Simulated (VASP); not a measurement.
# TaN: density of states

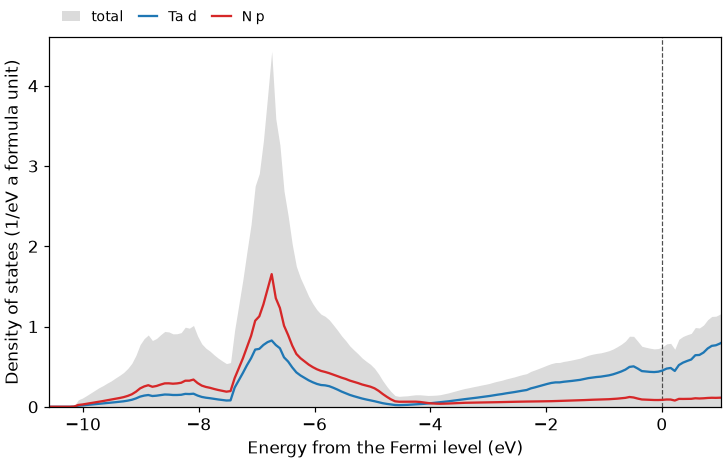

TaN in the cubic space group Fm3̄m, a = 4.423 Å. A PBE calculation by VASP (13 × 13 × 13 k-points). The cell is a computed one from the Materials Project. Zero is the Fermi level.

The density of states at the Fermi level is 0.74 per eV and formula unit; within 0.3 eV of it the states are mostly Ta d (about 60 %). By $\gamma = \pi^2 k_B^2 N(E_F)/3$ this means an electronic heat capacity of 1.7 mJ/(mol K²) times the temperature, before electron–phonon coupling raises it. From about −10.1 eV up to zero the filled states follow one another without a break and hold 8 electrons a formula unit. The uppermost eV alone is mostly Ta d (about 60 %), then N p (15 %). The run's other 8 electrons a formula unit lie deeper. Shares are parts of the total, and like the curves by orbital they count only what lies inside spheres round the atoms. Spin–orbit coupling is left out; with Ta in the crystal it would split and shift some of these bands.

Measured cost: 5.6 s on 2 MPI ranks of Intel Xeon 6975P-C (Granite Rapids), shared host (VASP, SCF and DOS, PBE, TaN, 2 atoms, k-mesh 13×13×13, cutoff 520 eV).
